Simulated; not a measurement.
# Relaxation around a Ga vacancy in Al₃GaN₄

A Ga vacancy in Al₃GaN₄, a crystal with space group Pm: charge state −1, in a supercell of 95 atoms. The atoms were relaxed with PBEsol.

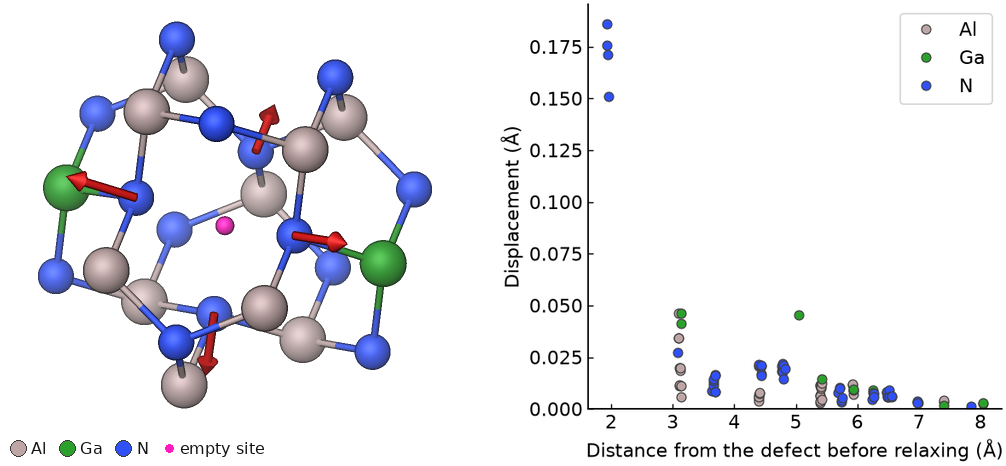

Left: the surroundings of the defect before relaxing, with arrows 8 times as long as the displacements. Right: how far each atom moves.

The nearest neighbours of the empty site are four N. Their distance from it grows from 1.94 to 2.11 Å on average. The largest displacement is 0.19 Å; beyond 4.7 Å, half the shortest distance between a defect and its periodic image, no atom moves by more than 0.05 Å.

Run time: 2.4 min on 4 threads of Arm Neoverse V2, shared host (relaxation of atoms, PBEsol, Al36Ga11N48, 95 atoms, charge -1, k-mesh 1×1×1, cutoff 420 eV).
